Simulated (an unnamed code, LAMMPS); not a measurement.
## Na in place of Li at several sites of glassy 85GeO2-15Li2O (mol %) (78 atoms)

At which site of glassy 85GeO2-15Li2O (mol %) (78 atoms) does Na in place of Li cost least, and what about the site decides it?

Method: Kohn-Sham DFT, PBE, PAW (set soft_2), plane waves, in the unnamed code.

## (1) The structure

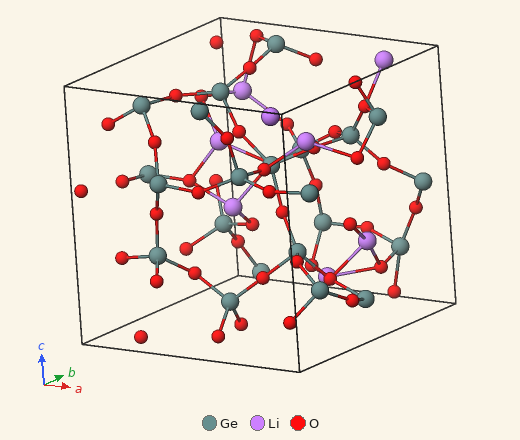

Start, viewed slightly off an axis; germanium teal, lithium purple, oxygen red. Bonds to atoms that aren't drawn are left out.

The cell holds 78 atoms: 22 Ge, 8 Li and 48 O. Cell: a = 10.343 Å, b = 10.343 Å, c = 10.343 Å, α = 90.0°, β = 90.0°, γ = 90.0°. 78 atoms (22 Ge, 8 Li, 48 O) placed at random at 3.6 g/cm³, melted at 4000 K for 10 ps at fixed volume with the Morse and Coulomb pair potential with partial charges (Pedone, Malavasi, Menziani, Cormack and Segre, J. Phys. Chem. B 110, 11780 (2006)). Quenched from 4000 K to 300 K at 300 K/ps and fixed volume, held 10 ps at zero pressure.

What the set-up can't give: The quench rate of 300 K/ps is orders of magnitude faster than experiment, which tends to freeze in extra defects. The network of bonds at the start is that of the classical potential that made the cell, and needn't be the one that DFT or experiment would give. Sampling is at Γ alone, for a cell whose shortest periodic width is 10 Å.

## (2) Single point at the start

The forces at the start show how far the geometry lies from a minimum of this functional.

input.yaml

```yaml
crystal:
  lattice:
    - [10.34307, 0.0, 0.0]
    - [0.0, 10.34307, 0.0]
    - [0.0, 0.0, 10.34307]
  atoms:
    - { symbol: Ge, position: [0.94032, 0.52064, 0.13956] }
    - { symbol: Ge, position: [0.99183, 0.607, 0.82791] }
    - { symbol: Ge, position: [0.58966, 0.04266, 0.95664] }
    - { symbol: Ge, position: [0.3491, 0.07607, 0.63852] }
    - { symbol: Ge, position: [0.13023, 0.9686, 0.0363] }
    - { symbol: Ge, position: [0.18598, 0.22421, 0.88632] }
    - { symbol: Ge, position: [0.13263, 0.75349, 0.28103] }
    - { symbol: Ge, position: [0.36234, 0.4835, 0.88949] }
    - { symbol: Ge, position: [0.78502, 0.967, 0.20739] }
    - { symbol: Ge, position: [0.26817, 0.14917, 0.33244] }
    - { symbol: Ge, position: [0.47617, 0.3003, 0.13732] }
    - { symbol: Ge, position: [0.40312, 0.7947, 0.99577] }
    - { symbol: Ge, position: [0.95794, 0.90604, 0.49383] }
    - { symbol: Ge, position: [0.47922, 0.90625, 0.28371] }
    - { symbol: Ge, position: [0.01207, 0.46897, 0.53574] }
    - { symbol: Ge, position: [0.47264, 0.81119, 0.59159] }
    - { symbol: Ge, position: [0.56525, 0.49461, 0.6244] }
    - { symbol: Ge, position: [0.75578, 0.74619, 0.69358] }
    - { symbol: Ge, position: [0.71867, 0.4158, 0.32503] }
    - { symbol: Ge, position: [0.65353, 0.17448, 0.67286] }
    - { symbol: Ge, position: [0.95745, 0.21883, 0.25506] }
    - { symbol: Ge, position: [0.97592, 0.17214, 0.64555] }
    - { symbol: Li, position: [0.77665, 0.43859, 0.75391] }
    - { symbol: Li, position: [0.19089, 0.84993, 0.77738] }
    - { symbol: Li, position: [0.65263, 0.67898, 0.15257] }
    - { symbol: Li, position: [0.25505, 0.59796, 0.6559] }
    - { symbol: Li, position: [0.30981, 0.58165, 0.41037] }
    - { symbol: Li, position: [0.88289, 0.08688, 0.95567] }
    - { symbol: Li, position: [0.85022, 0.67718, 0.31324] }
    - { symbol: Li, position: [0.86375, 0.84173, 0.97146] }
    - { symbol: O, position: [0.48939, 0.86486, 0.43963] }
    - { symbol: O, position: [0.1039, 0.1464, 0.30681] }
    - { symbol: O, position: [0.8592, 0.80159, 0.58001] }
    - { symbol: O, position: [0.10064, 0.87785, 0.17558] }
    - { symbol: O, position: [0.34141, 0.27381, 0.24012] }
    - { symbol: O, position: [0.06806, 0.81102, 0.42507] }
    - { symbol: O, position: [0.51245, 0.10148, 0.61696] }
    - { symbol: O, position: [0.35517, 0.01518, 0.27848] }
    - { symbol: O, position: [0.25698, 0.8732, 0.99101] }
    - { symbol: O, position: [0.73137, 0.98195, 0.02182] }
    - { symbol: O, position: [0.45058, 0.64618, 0.5781] }
    - { symbol: O, position: [0.38591, 0.64438, 0.94154] }
    - { symbol: O, position: [0.02847, 0.0223, 0.59084] }
    - { symbol: O, position: [0.29013, 0.15021, 0.7746] }
    - { symbol: O, position: [0.04656, 0.62565, 0.20839] }
    - { symbol: O, position: [0.96269, 0.50085, 0.69347] }
    - { symbol: O, position: [0.3464, 0.90534, 0.64914] }
    - { symbol: O, position: [0.61418, 0.4801, 0.45123] }
    - { symbol: O, position: [0.01034, 0.95184, 0.9178] }
    - { symbol: O, position: [0.62503, 0.98414, 0.2576] }
    - { symbol: O, position: [0.8546, 0.71517, 0.82464] }
    - { symbol: O, position: [0.94863, 0.54076, 0.97449] }
    - { symbol: O, position: [0.28624, 0.72631, 0.30256] }
    - { symbol: O, position: [0.28526, 0.13746, 0.50023] }
    - { symbol: O, position: [0.22442, 0.38976, 0.88467] }
    - { symbol: O, position: [0.64872, 0.33792, 0.6577] }
    - { symbol: O, position: [0.81211, 0.80243, 0.17456] }
    - { symbol: O, position: [0.8901, 0.1092, 0.15087] }
    - { symbol: O, position: [0.89728, 0.5149, 0.4263] }
    - { symbol: O, position: [0.81321, 0.14057, 0.64212] }
    - { symbol: O, position: [0.04026, 0.20413, 0.80323] }
    - { symbol: O, position: [0.99159, 0.36927, 0.17917] }
    - { symbol: O, position: [0.15511, 0.53059, 0.50987] }
    - { symbol: O, position: [0.81538, 0.27863, 0.33435] }
    - { symbol: O, position: [0.64214, 0.13087, 0.8332] }
    - { symbol: O, position: [0.78326, 0.52006, 0.20033] }
    - { symbol: O, position: [0.13176, 0.67095, 0.7968] }
    - { symbol: O, position: [0.01676, 0.2986, 0.55336] }
    - { symbol: O, position: [0.1817, 0.12569, 0.01472] }
    - { symbol: O, position: [0.69541, 0.59355, 0.68043] }
    - { symbol: O, position: [0.62155, 0.83069, 0.66944] }
    - { symbol: O, position: [0.51433, 0.16046, 0.04386] }
    - { symbol: O, position: [0.49544, 0.91211, 0.91502] }
    - { symbol: O, position: [0.86671, 0.97158, 0.36576] }
    - { symbol: O, position: [0.43769, 0.41026, 0.01615] }
    - { symbol: O, position: [0.60062, 0.34724, 0.23018] }
    - { symbol: O, position: [0.48659, 0.80761, 0.14409] }
    - { symbol: O, position: [0.44962, 0.46513, 0.74881] }
kpoints:
  mp_grid: { grid: [1, 1, 1] }
hamiltonian:
  xc: pbe
scf:
  occupations: { method: fixed }
output:
  forces: true
```

On the command line:

```
> dft run input.yaml --threads 4 --pin off --max-ram 8192MiB --backend cpu --events-out ev --progress --plain --runs-dir out
```

Numbers of over 12 decimals in the logs are rounded to 6 here.

What it wrote:

```text
[...]
Pseudopotentials: kind: paw
Pseudopotential: Ge, paw, valence charge 14, recommended cutoff 420 eV (normal), Ge.paw
Pseudopotential: Li, paw, valence charge 3, recommended cutoff 420 eV (normal), Li.paw
Pseudopotential: O, paw, valence charge 6, recommended cutoff 420 eV (normal), O.paw
[... 5 lines on functional and potentials left out ...]
Crystal: 78 atoms, lattice volume = 1106.492 Å³
Basis set: ecut = 420 eV, 21631 PW (Γ), exchange–correlation on 144×144×144 points (8 copies of the dense FFT grid, shifted against one another)
Bands: 388, of which v1, the nominal top of the filled ones, is band 310 counted from 1 (309 counted from 0)
Symmetry: 1 space group operations
Space group: P1 (ITA 1), of the structure as read, at distance tolerance 1.0e-4 Å
k-points: 1
[... 7 lines on functional and potentials left out ...]
Initial density: superposition of atomic densities (neutral atoms: chi_scale 0, normalization atom), corrected by the library's trained network
Initial wavefunctions: pseudopotential atomic-orbital guess
[...]
SCF iter   1: F=—  HF=-123359.584800 eV  |F-HF|=—  |Δ(HF+E_count)|=         —  Δρ=2.87e-3  dr2=1.33e-1  ethr=1.77e-3  ⟨swp⟩=5.0  Hψ=1287  notcnv=0  defer=75
preconditioner: auto → Resta (q_TF=auto, 2.477 Å⁻¹)  ε∞=2.7  [insulator: Δε(μ)=1.523 eV  Ē_g=20.761 eV  n_scr=256 (ndim 8)  ℏωp=27.4 eV  f_vac=0.231  ε∞_Penn≈2.7]
[...]
SCF iter   8: F=—  HF=-123359.567209 eV  |F-HF|=—  |Δ(HF+E_count)|=   2.53e-6  Δρ=7.39e-6  dr2=5.57e-7  ethr=7.62e-10  ⟨swp⟩=2.0  Hψ=471  notcnv=0  defer=72
SCF iter   9: F=-123359.567209 eV  HF=-123359.567209 eV  |F-HF|=6.61e-8  |Δ(HF+E_count)|=   2.90e-7  Δρ=2.91e-6  dr2=8.76e-8  ethr=1.61e-11  ⟨swp⟩=4.0  Hψ=1167  notcnv=0
SCF 1 converged in 9 iterations: F = -123359.567209 eV  dr2 = 8.76e-8
[...]
SCF converged after 9 iterations
Free energy (F): -123359.567209 eV
Harris-Foulkes:  -123359.567209 eV  (|F-HF|=6.61e-8)
Internal energy: -123359.567209 eV  (E = F + TS)
E sigma→0 (E₀):  -123359.567209 eV
Fermi energy:    4.111567 eV
--- Per-component energies (eV) ---
[...]
Σ components = -123359.567209   (vs F -123359.567209, Δ=0.00e0)
--- Forces (eV/Å), atoms counted from 1 ---
  atom   1  Ge     1.18563071    -0.57183343     0.40521055
  atom   2  Ge    -1.68834813    -0.72365352    -1.35831143
  atom   3  Ge     0.10561739    -1.09624565     2.28371566
  atom   4  Ge     0.57102836     0.61285679    -0.01889407
[...]
atom  78  O     -0.59709679    -0.46563145    -0.50062227
  max |Σ_I F_I| component: 1.67e-4 eV/Å
```

Wall time 13 s (4 threads of Intel Xeon Platinum 8488C (Sapphire Rapids), shared host); peak memory 1.5 GiB; 25 s of CPU time.

The r.m.s. force at the start is 1.2 eV/Å.

## (3) Relaxation

With the cell held, the atoms are moved downhill towards a nearby minimum.

input.yaml

```yaml
crystal:
  lattice:
    - [10.34307, 0.0, 0.0]
    - [0.0, 10.34307, 0.0]
    - [0.0, 0.0, 10.34307]
  atoms:
    [... the 78 atom lines of step 2 ...]
kpoints:
  mp_grid: { grid: [1, 1, 1] }
hamiltonian:
  xc: pbe
scf:
  occupations: { method: fixed }
output:
  forces: true
relax:
  f_tol: 0.05
  max_steps: 120
```

What it wrote:

```text
[...]
Crystal: 78 atoms, lattice volume = 1106.492 Å³
Basis set: ecut = 420 eV, 21631 PW (Γ), exchange–correlation on 144×144×144 points (8 copies of the dense FFT grid, shifted against one another)
Bands: 388, of which v1, the nominal top of the filled ones, is band 310 counted from 1 (309 counted from 0)
Symmetry: 1 space group operations
[...]
k-points: 1
[...]
SCF iter   1: F=—  HF=-123359.584800 eV  |F-HF|=—  |Δ(HF+E_count)|=         —  Δρ=2.87e-3  dr2=1.33e-1  ethr=1.77e-3  ⟨swp⟩=5.0  Hψ=1287  notcnv=0  defer=75
[...]
SCF iter   5: F=—  HF=-123359.567205 eV  |F-HF|=—  |Δ(HF+E_count)|=   8.01e-5  Δρ=1.67e-4  dr2=2.88e-4  ethr=1.25e-7  ⟨swp⟩=2.0  Hψ=511  notcnv=0  defer=76
SCF iter   6: F=-123359.567202 eV  HF=-123359.567198 eV  |F-HF|=4.43e-6  |Δ(HF+E_count)|=   6.85e-6  Δρ=4.28e-5  dr2=1.85e-5  ethr=1.01e-8  ⟨swp⟩=2.0  Hψ=1184  notcnv=0
SCF 1 converged in 6 iterations: F = -123359.567202 eV  dr2 = 1.85e-5
[...]
relax step   1: F+E_penalty+E_count = -123359.56720211 eV  Δ(F+E_penalty+E_count) = +0.000e0 eV  max|allowed force component| = 4.348e0 eV/Å  Δτ_max = 0.0000 Å  (6 SCF iters, dr2 threshold 6.25e-5 eV, accepted)
[...]
relax step   2: F+E_penalty+E_count = -123365.28308888 eV  Δ(F+E_penalty+E_count) = -5.716e0 eV  max|allowed force component| = 1.769e0 eV/Å  Δτ_max = 0.1878 Å  (8 SCF iters, dr2 threshold 1.00e-4 eV, accepted)
[...]
relax step   3: F+E_penalty+E_count = -123368.10362700 eV  Δ(F+E_penalty+E_count) = -2.821e0 eV  max|allowed force component| = 5.744e-1 eV/Å  Δτ_max = 0.1969 Å  (7 SCF iters, dr2 threshold 1.00e-4 eV, accepted)
relax step   4: F+E_penalty+E_count = -123368.91854354 eV  Δ(F+E_penalty+E_count) = -8.149e-1 eV  max|allowed force component| = 5.685e-1 eV/Å  Δτ_max = 0.2000 Å  (8 SCF iters, dr2 threshold 3.48e-5 eV, accepted)
relax step   5: F+E_penalty+E_count = -123369.34579561 eV  Δ(F+E_penalty+E_count) = -4.273e-1 eV  max|allowed force component| = 3.270e-1 eV/Å  Δτ_max = 0.1968 Å  (7 SCF iters, dr2 threshold 3.41e-5 eV, accepted)
relax step   6: F+E_penalty+E_count = -123369.60497250 eV  Δ(F+E_penalty+E_count) = -2.592e-1 eV  max|allowed force component| = 4.223e-1 eV/Å  Δτ_max = 0.2000 Å  (7 SCF iters, dr2 threshold 3.54e-5 eV, accepted)
relax step   7: F+E_penalty+E_count = -123369.73483487 eV  Δ(F+E_penalty+E_count) = -1.299e-1 eV  max|allowed force component| = 2.323e-1 eV/Å  Δτ_max = 0.1914 Å  (7 SCF iters, dr2 threshold 5.90e-5 eV, accepted)
relax step   8: F+E_penalty+E_count = -123369.81820421 eV  Δ(F+E_penalty+E_count) = -8.337e-2 eV  max|allowed force component| = 2.591e-1 eV/Å  Δτ_max = 0.1975 Å  (7 SCF iters, dr2 threshold 1.63e-5 eV, accepted)
relax step   9: F+E_penalty+E_count = -123369.89871756 eV  Δ(F+E_penalty+E_count) = -8.051e-2 eV  max|allowed force component| = 1.351e-1 eV/Å  Δτ_max = 0.1950 Å  (6 SCF iters, dr2 threshold 2.03e-5 eV, accepted)
relax step  10: F+E_penalty+E_count = -123369.94645990 eV  Δ(F+E_penalty+E_count) = -4.774e-2 eV  max|allowed force component| = 2.028e-1 eV/Å  Δτ_max = 0.1944 Å  (8 SCF iters, dr2 threshold 4.96e-6 eV, accepted)
relax step  11: F+E_penalty+E_count = -123369.98468657 eV  Δ(F+E_penalty+E_count) = -3.823e-2 eV  max|allowed force component| = 1.603e-1 eV/Å  Δτ_max = 0.0648 Å  (6 SCF iters, dr2 threshold 1.12e-5 eV, accepted)
relax step  12: F+E_penalty+E_count = -123370.01692550 eV  Δ(F+E_penalty+E_count) = -3.224e-2 eV  max|allowed force component| = 1.128e-1 eV/Å  Δτ_max = 0.1117 Å  (7 SCF iters, dr2 threshold 1.60e-5 eV, accepted)
relax step  13: F+E_penalty+E_count = -123370.02851152 eV  Δ(F+E_penalty+E_count) = -1.159e-2 eV  max|allowed force component| = 8.739e-2 eV/Å  Δτ_max = 0.0531 Å  (6 SCF iters, dr2 threshold 6.29e-6 eV, accepted)
relax step  14: F+E_penalty+E_count = -123370.03679968 eV  Δ(F+E_penalty+E_count) = -8.288e-3 eV  max|allowed force component| = 4.397e-2 eV/Å  Δτ_max = 0.0353 Å  (6 SCF iters, dr2 threshold 3.78e-6 eV, accepted)
[...]
relax step  15: F+E_penalty+E_count = -123370.03680027 eV  Δ(F+E_penalty+E_count) = -5.916e-7 eV  max|allowed force component| = 4.398e-2 eV/Å  Δτ_max = 0.0000 Å  (4 SCF iters, accepted)
SCF converged after 4 iterations
Free energy (F): -123370.036800 eV
[...]
Internal energy: -123370.036800 eV  (E = F + TS)
E sigma→0 (E₀):  -123370.036800 eV
Fermi energy:    3.701130 eV
[...]
Σ components = -123370.036800   (vs F -123370.036800, Δ=0.00e0)
--- Forces (eV/Å), atoms counted from 1 ---
  atom   1  Ge    -0.01040325    -0.00854603    -0.02536820
  atom   2  Ge    -0.02888345    -0.00379480    -0.01553600
  atom   3  Ge    -0.02664103     0.00120057    -0.00935706
  atom   4  Ge     0.00496769    -0.00379722     0.02328915
[...]
atom  78  O     -0.01099019     0.00769679    -0.00849259
  max |Σ_I F_I| component: 8.29e-5 eV/Å
--- Relaxed structure (15 steps of the walk, 15 accepted, 0 SCFs on fresh bases) ---
  F+E_penalty+E_count = -123370.03680027 eV   max|allowed force component| = 4.398e-2 eV/Å
  atoms:
    - { symbol: Ge, position: [0.939050, 0.535100, 0.141506] }
    - { symbol: Ge, position: [0.977145, 0.629987, 0.825094] }
    - { symbol: Ge, position: [0.577514, 0.044378, 0.954769] }
    - { symbol: Ge, position: [0.366862, 0.076850, 0.602474] }
[...]
- { symbol: O, position: [0.443869, 0.428860, 0.725112] }
```

Wall time 75 s (4 threads); peak memory 1.5 GiB.

The relaxation converged after 15 steps, 10.5 eV below its start, with a largest force component of 0.044 eV/Å.

## (4) Single point at the relaxed geometry

One more single point at the end of the walk gives the fuller output and checks the residual forces.

input.yaml

```yaml
crystal:
  lattice:
    - [10.34307, 0.0, 0.0]
    - [0.0, 10.34307, 0.0]
    - [0.0, 0.0, 10.34307]
  atoms:
    - { symbol: Ge, position: [0.93905, 0.5351, 0.14151] }
    - { symbol: Ge, position: [0.97714, 0.62999, 0.82509] }
    - { symbol: Ge, position: [0.57751, 0.04438, 0.95477] }
    - { symbol: Ge, position: [0.36686, 0.07685, 0.60247] }
    - { symbol: Ge, position: [0.13897, 0.9455, 0.03369] }
    - { symbol: Ge, position: [0.20454, 0.19913, 0.86921] }
    [... 66 atom lines left out ...]
    - { symbol: O, position: [0.47582, 0.91436, 0.89724] }
    - { symbol: O, position: [0.86525, 0.02078, 0.37749] }
    - { symbol: O, position: [0.50375, 0.41076, 0.02172] }
    - { symbol: O, position: [0.65083, 0.32109, 0.2277] }
    - { symbol: O, position: [0.50777, 0.79623, 0.13608] }
    - { symbol: O, position: [0.44387, 0.42886, 0.72511] }
kpoints:
  mp_grid: { grid: [1, 1, 1] }
hamiltonian:
  xc: pbe
scf:
  occupations: { method: fixed }
output:
  forces: true
  stress: true
  populations: true
  dos:
    method: { smearing: { sigma: 0.1 } }
    de: 0.1
    projected: { site_lists: { Ge: [Ge], Li: [Li], O: [O] } }
  eigenvalues: true
  write_density: true
  write_potential: true
  volumetric_format: npy
  elf: true
```

What it wrote:

```text
[...]
Crystal: 78 atoms, lattice volume = 1106.492 Å³
Basis set: ecut = 420 eV, 21631 PW (Γ), exchange–correlation on 144×144×144 points (8 copies of the dense FFT grid, shifted against one another)
Bands: 388, of which v1, the nominal top of the filled ones, is band 310 counted from 1 (309 counted from 0)
Symmetry: 1 space group operations
[...]
k-points: 1
[...]
SCF iter   1: F=—  HF=-123370.031275 eV  |F-HF|=—  |Δ(HF+E_count)|=         —  Δρ=2.24e-3  dr2=4.59e-2  ethr=1.77e-3  ⟨swp⟩=5.0  Hψ=1374  notcnv=0  defer=76
[...]
SCF iter   9: F=-123370.036804 eV  HF=-123370.036804 eV  |F-HF|=5.22e-9  |Δ(HF+E_count)|=   1.07e-7  Δρ=1.95e-6  dr2=3.92e-8  ethr=1.61e-11  ⟨swp⟩=15.0  Hψ=2889  notcnv=0
SCF 1 converged in 9 iterations: F = -123370.036804 eV  dr2 = 3.92e-8
[...]
SCF converged after 9 iterations
Free energy (F): -123370.036804 eV
[...]
Internal energy: -123370.036804 eV  (E = F + TS)
E sigma→0 (E₀):  -123370.036804 eV
Fermi energy:    3.700822 eV
[...]
--- Forces (eV/Å), atoms counted from 1 ---
  atom   1  Ge    -0.01103678    -0.00765503    -0.02706342
  atom   2  Ge    -0.02824247    -0.00422346    -0.01418369
  atom   3  Ge    -0.02476535     0.00053476    -0.01037734
  atom   4  Ge     0.00577169    -0.00405245     0.02428875
  atom   5  Ge    -0.00695613    -0.02550942    -0.02159719
  atom   6  Ge     0.00658805     0.00557922     0.02509960
  atom   7  Ge    -0.04261500     0.00043594     0.01351711
  atom   8  Ge     0.00458752    -0.00923057    -0.00503013
  atom   9  Ge     0.02333358     0.01039738     0.03591801
  atom  10  Ge     0.00986391    -0.01024083     0.01296386
  atom  11  Ge    -0.02444526     0.01525122     0.00849066
  atom  12  Ge    -0.00548150    -0.02969398     0.01167371
  atom  13  Ge     0.00010839    -0.02357518     0.01390026
  atom  14  Ge    -0.00380746     0.00175951     0.02345510
[...]
atom  77  O      0.00795854    -0.01739109    -0.00468999
  atom  78  O     -0.01112209     0.00744738    -0.00855270
  max |Σ_I F_I| component: 1.36e-5 eV/Å
--- Stress (GPa, compression-positive) ---
       -1.786159      -0.613147       0.318482
       -0.613147      -2.351507      -0.441774
        0.318484      -0.441774      -0.646730
  P = ⅓ Tr σ = -1.5948 GPa (-15.948 kbar)
--- Band table (eV) ---
[...]
--- Löwdin populations: 78 sites ---
  site symbol       q [e]
     0     Ge     12.4491
     1     Ge     12.5361
     2     Ge     12.4796
[...]
77      O      6.7304
  spilling = 0.005387 (of n_electrons = 620.000000)
```

The job ended after 11 s (4 threads; peak memory 1.6 GiB; 39 s of CPU time).

Numbers from this run:

| Quantity | Value |
| --- | --- |
| free energy | -123370.0368 eV |
| free energy per atom | -1581.6671 eV/atom |
| SCF cycles | 9 |
| pressure | -1.595 GPa |
| r.m.s. force component | 0.01327 eV/Å |
| longest force | 0.05325 eV/Å |
| Fermi energy | 3.701 eV |
| gap (highest filled to lowest empty level) | 1.793 eV |
| spilling of the projection | 0.005387 |

[end of part 1 of 3]

[Logs are printed without paths, hosts, clocks, repeated set-up lines and the standing remarks that a program may print on its own settings, such as how far it seeks lower states.]

[Hosts, paths, dates, database ids (printed as entryN), source tags and the programs' standing remarks are cut or masked in the printed files.]
